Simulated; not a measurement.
# C₂H₅OS radical: one molecule under many settings, part 2 of 2

Gaussian basis; the settings change from run to run.

## Step 7: PBEsol/pcseg-2

Contents of in.yaml:

```yaml
crystal:
  periodic: [false, false, false]
  atoms:
    - {symbol: C, position_ang: [-0.435558, 1.273009, -0.614029]}
    - {symbol: S, position_ang: [-0.529961, -0.435257, -0.630745]}
    - {symbol: C, position_ang: [0.396323, -0.797650, 0.874559]}
    - {symbol: O, position_ang: [0.203264, -1.003002, -1.776673]}
    - {symbol: H, position_ang: [-0.407978, 1.758782, -1.581343]}
    - {symbol: H, position_ang: [-0.841640, 1.793977, 0.245366]}
    - {symbol: H, position_ang: [-0.072653, -0.290070, 1.718189]}
    - {symbol: H, position_ang: [1.425597, -0.468390, 0.735575]}
    - {symbol: H, position_ang: [0.351107, -1.877701, 1.012201]}
basis:
  gaussian: {orbitals: pcseg-2}
magnetization: {spin_polarized: true, initial_magnetization: 1}
hamiltonian: {xc: {name: PBEsol}}
```

Run with:

```sh
> dft run in.yaml --threads 4 --pin off --events-out ev --progress --plain --max-ram 10444MiB
```

The log of the run:

```text
Functional definition: PBEsol
  name "PBEsol"
  cite "Perdew et al., Phys. Rev. Lett. 100, 136406 (2008) doi:10.1103/PhysRevLett.100.136406"
  cite "Perdew, Burke & Ernzerhof, Phys. Rev. Lett. 77, 3865 (1996) doi:10.1103/PhysRevLett.77.3865"
  parent pbesol
  exchange = pbesol_x
  correlation = pbesol_c
984 factors; their error is unknown
mean field evaluation 1: about -14977.3200 eV, gradient 6.4e1 eV
mean field evaluation 2: about -14935.7559 eV, gradient 1.1e2 eV
mean field evaluation 4: about -14992.1842 eV, gradient 2.4e1 eV
mean field evaluation 8: about -14994.6519 eV, gradient 2.7e-1 eV
mean field evaluation 16: about -14994.6033 eV, gradient 5.3e-4 eV
mean field -14994.60325470 eV, -551.0415059032 hartree, gradient 4.4e-5 eV, S^2 0.753793; 0 other end points of the search recorded, 0 dependent functions left out
reference -14994.60329918 eV, -551.0415075375 hartree; 21, 20 occupied and 173, 174 virtual orbitals, 984 factors
Total energy: -14994.60329918 eV, -551.0415075375 hartree
```

Run time: 2.1 s. Hardware: 4 threads of Arm Neoverse V2, shared host.

⟨S²⟩ 0.754.

## Step 8: wB97/6-31G

Set apart from the defaults: high accuracy, the search for lower states set to full.

Edit in.yaml of step 7 so:

```diff
@@ -13,4 +13,7 @@
 basis:
-  gaussian: {orbitals: pcseg-2}
+  gaussian: {orbitals: 6-31G}
 magnetization: {spin_polarized: true, initial_magnetization: 1}
-hamiltonian: {xc: {name: PBEsol}}
+hamiltonian: {xc: {name: wB97}}
+accuracy: high
+scf: {lower_state_search: full}
+output: {forces: true}
```

The command is unchanged.

The log of the run (excerpt; [...] marks lines left out):

```text
Functional definition: wB97
  name "wB97"
  cite "Chai & Head-Gordon, J. Chem. Phys. 128, 084106 (2008) doi:10.1063/1.2834918"
  cite "Becke, J. Chem. Phys. 107, 8554 (1997) doi:10.1063/1.475007"
[...]
  # The coefficients of nought are those of the uniform gas.
[...]
      + integral(e_c_pw_opposite_spin*poly(b97_u_opposite, 1, cos1, cos2, cos3, cos4))
1267 factors; integrals over basis functions are off by at most 4.0e-9 eV
439 factors; integrals over basis functions are off by at most 2.5e-9 eV
[...]
mean field -15028.58194321 eV, -552.2901996742 hartree, gradient 4.1e-8 eV, S^2 0.756851; 3 other end points of the search recorded, 0 dependent functions left out
[...]
reference -15028.58194258 eV, -552.2901996510 hartree; 21, 20 occupied and 29, 30 virtual orbitals, 1267 factors
Total energy: -15028.58194258 eV, -552.2901996510 hartree
Atom 0 at    -0.435558     1.273009    -0.614029 Å, force    -0.090045     2.025562    -0.068521 eV/Å
Atom 1 at    -0.529961    -0.435257    -0.630745 Å, force    -5.588790     1.888582     6.536537 eV/Å
Atom 2 at     0.396323    -0.797650     0.874559 Å, force     0.444242    -0.247197     0.886747 eV/Å
Atom 3 at     0.203264    -1.003002    -1.776673 Å, force     4.848437    -3.747650    -7.578154 eV/Å
Atom 4 at    -0.407978     1.758782    -1.581343 Å, force     0.094965     0.103086    -0.038896 eV/Å
Atom 5 at    -0.841640     1.793977     0.245366 Å, force     0.052897     0.037552     0.064740 eV/Å
Atom 6 at    -0.072653    -0.290070     1.718189 Å, force     0.028017     0.010874     0.056058 eV/Å
Atom 7 at     1.425597    -0.468390     0.735575 Å, force     0.111493    -0.038307     0.059541 eV/Å
Atom 8 at     0.351107    -1.877701     1.012201 Å, force     0.098785    -0.032503     0.081948 eV/Å
Dipole moment:    -0.210583     0.438835     0.826245 e Å
```

Wall time 23 s (4 threads of Arm Neoverse V2, shared host); peak memory 0.6 GiB.

Largest force 9.746 eV/Å, dipole 4.61 D, ⟨S²⟩ 0.757.

## Step 9: wB97X-V/def2-SVPD

Set apart from the defaults: high accuracy.

Edit in.yaml of step 8 so:

```diff
@@ -13,7 +13,6 @@
 basis:
-  gaussian: {orbitals: 6-31G}
+  gaussian: {orbitals: def2-SVPD}
 magnetization: {spin_polarized: true, initial_magnetization: 1}
-hamiltonian: {xc: {name: wB97}}
+hamiltonian: {xc: {name: wB97X-V}}
 accuracy: high
-scf: {lower_state_search: full}
 output: {forces: true}
```

The command is unchanged.

The log of the run (excerpt; [...] marks lines left out):

```text
Functional definition: wB97X-V
  name "wB97X-V"
  cite "Mardirossian & Head-Gordon, Phys. Chem. Chem. Phys. 16, 9904 (2014) doi:10.1039/C3CP54374A"
  cite "Becke, J. Chem. Phys. 107, 8554 (1997) doi:10.1063/1.475007"
  cite "Vydrov & Van Voorhis, J. Chem. Phys. 133, 244103 (2010) doi:10.1063/1.3521275"
[...]
      + integral(e_c_pw_opposite_spin*poly(b97_u_opposite, cos0, cos1)) + vv10(b, c)
2594 factors; integrals over basis functions are off by at most 4.0e-9 eV
513 factors; integrals over basis functions are off by at most 1.9e-9 eV
[...]
mean field -15025.57733635 eV, -552.1797824088 hartree, gradient 3.9e-8 eV, S^2 0.758147; 0 other end points of the search recorded, 0 dependent functions left out
[...]
reference -15025.57733613 eV, -552.1797824007 hartree; 21, 20 occupied and 109, 110 virtual orbitals, 2594 factors
Total energy: -15025.57733613 eV, -552.1797824007 hartree
Atom 0 at    -0.435558     1.273009    -0.614029 Å, force     0.092823     0.224014    -0.065098 eV/Å
Atom 1 at    -0.529961    -0.435257    -0.630745 Å, force    -1.190400     0.224089     1.346860 eV/Å
Atom 2 at     0.396323    -0.797650     0.874559 Å, force    -0.012396    -0.028630    -0.094764 eV/Å
Atom 3 at     0.203264    -1.003002    -1.776673 Å, force     0.991483    -0.676361    -1.459443 eV/Å
Atom 4 at    -0.407978     1.758782    -1.581343 Å, force     0.050299     0.162499    -0.313738 eV/Å
Atom 5 at    -0.841640     1.793977     0.245366 Å, force    -0.106078     0.158974     0.305176 eV/Å
Atom 6 at    -0.072653    -0.290070     1.718189 Å, force    -0.133663     0.147318     0.250030 eV/Å
Atom 7 at     1.425597    -0.468390     0.735575 Å, force     0.307518     0.087668    -0.029192 eV/Å
Atom 8 at     0.351107    -1.877701     1.012201 Å, force     0.000414    -0.299572     0.060169 eV/Å
Dipole moment:    -0.135141     0.372802     0.744761 e Å
```

Wall time 36 s (4 threads of Arm Neoverse V2, shared host); peak memory 1.1 GiB.

Largest force 1.890 eV/Å, dipole 4.05 D, ⟨S²⟩ 0.758.

## Step 10: CCSD/def2-SVP

Set apart from the defaults: charge +1, multiplicity 1, the search for lower states set to full.

Edit in.yaml of step 9 so:

```diff
@@ -13,6 +13,6 @@
 basis:
-  gaussian: {orbitals: def2-SVPD}
-magnetization: {spin_polarized: true, initial_magnetization: 1}
-hamiltonian: {xc: {name: wB97X-V}}
-accuracy: high
-output: {forces: true}
+  gaussian: {orbitals: def2-SVP}
+total_charge: 1
+hamiltonian: {xc: {name: HF}}
+correlation: {method: ccsd}
+scf: {lower_state_search: full}
```

Same command.

The log of the run (excerpt; [...] marks lines left out):

```text
Functional definition: HF
  name "HF"
  cite "Fock, Z. Phys. 61, 126 (1930) doi:10.1007/BF01340294"
  parent pbe
[...]
839 factors; integrals over basis functions are off by at most 1.5e-3 eV
[...]
mean field -14975.75840716 eV, -550.3489705294 hartree, gradient 4.0e-6 eV, S^2 0.000000; 1 other end points of the search recorded, 0 dependent functions left out; unrestricted orbitals would lower it
[...]
unrestricted determinant -14976.81575841 eV, -550.3878274711 hartree, S^2 0.9630
8 core orbitals not correlated: weight in the atoms' cores, before any rotation towards them, 1.000 or more for the frozen orbitals, at most 0.000 for the correlated occupied ones
reference -14975.75840716 eV, -550.3489705294 hartree; 12, 12 occupied and 65, 65 virtual orbitals, 839 factors
second order -16.29837802 eV of doubles, -0.00000000 eV of singles
cycle   1  -16.48925535 eV  change   -1.9e-1 eV  update   1.9e-1
[...]
cycle  16  -17.48646517 eV  change   -4.6e-6 eV  update   2.5e-5
WARN: the results are in doubt because among natural orbitals full CI differs from the method by -0.161 eV
Total energy: -14993.24487233 eV, -550.9915862717 hartree
In doubt: among natural orbitals full CI differs from the method by -0.161 eV
```

It took 2.1 s on 4 threads of Arm Neoverse V2, shared host; peak memory 0.28 GiB.

T1 0.054 (high: a single determinant is a poor start). The log holds a warning on this run.

## Step 11: All runs side by side

| level | charge | multiplicity | geometry | functions | energy (eV) | time |
| --- | --- | --- | --- | --- | --- | --- |
| wPBEh/def2-TZVPP | 0 | 2 | relaxed | 205 | -15029.808 | 6 s |
| rPW86-PBE/cc-pVDZ | 1 | 1 | shaken | 85 | -15038.751 | 2.7 s |
| B2PLYP/aug-cc-pVTZ | 0 | 2 | relaxed | 303 | -15058.829 | 10 s |
| revPBE0/pcseg-2 | 0 | 2 | relaxed, point charge | 194 | -15034.050 | 3.3 s |
| LC-wPBE/aug-cc-pVDZ | 0 | 4 | relaxed | 141 | -15024.068 | 7 s |
| PBEsol/pcseg-2 | 0 | 2 | relaxed | 194 | -14994.603 | 2.1 s |
| wB97/6-31G | 0 | 2 | relaxed | 50 | -15028.582 | 23 s |
| wB97X-V/def2-SVPD | 0 | 2 | relaxed | 130 | -15025.577 | 36 s |
| CCSD/def2-SVP | 1 | 1 | relaxed | 85 | -14993.245 | 2.1 s |

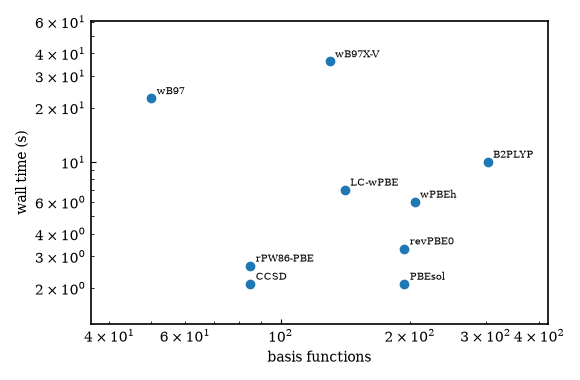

Wall time against the number of basis functions (shared host).

## Step 12: What came out

What follows sums up all 2 parts.

| quantity | value |
| --- | --- |
| runs | 9 |
| quickest | PBEsol/pcseg-2, 2.1 s |
| slowest | wB97X-V/def2-SVPD, 36 s |
| spread of total energies, same state and geometry | 64.2 eV |
| dipole, same state and geometry | 3.71 to 4.61 D |

What this shows: wB97X-V/def2-SVPD took 17 times as long as PBEsol/pcseg-2. The jobs differ in tasks and options as well as level. The totals spread over 64 eV; they can't be compared across methods or bases. Some of these runs are scalar-relativistic and others not, which shifts the totals of all-electron atoms past neon by eV; core potentials, where a basis has them, take the core out of the total altogether. At the PBE0-D4/def2-TZVP geometry and in the same state, runs without warnings or point charges leave forces up to 9.75 eV/Å (wB97/6-31G). At that geometry and state the dipole changes by 24 % between the lowest and highest value.
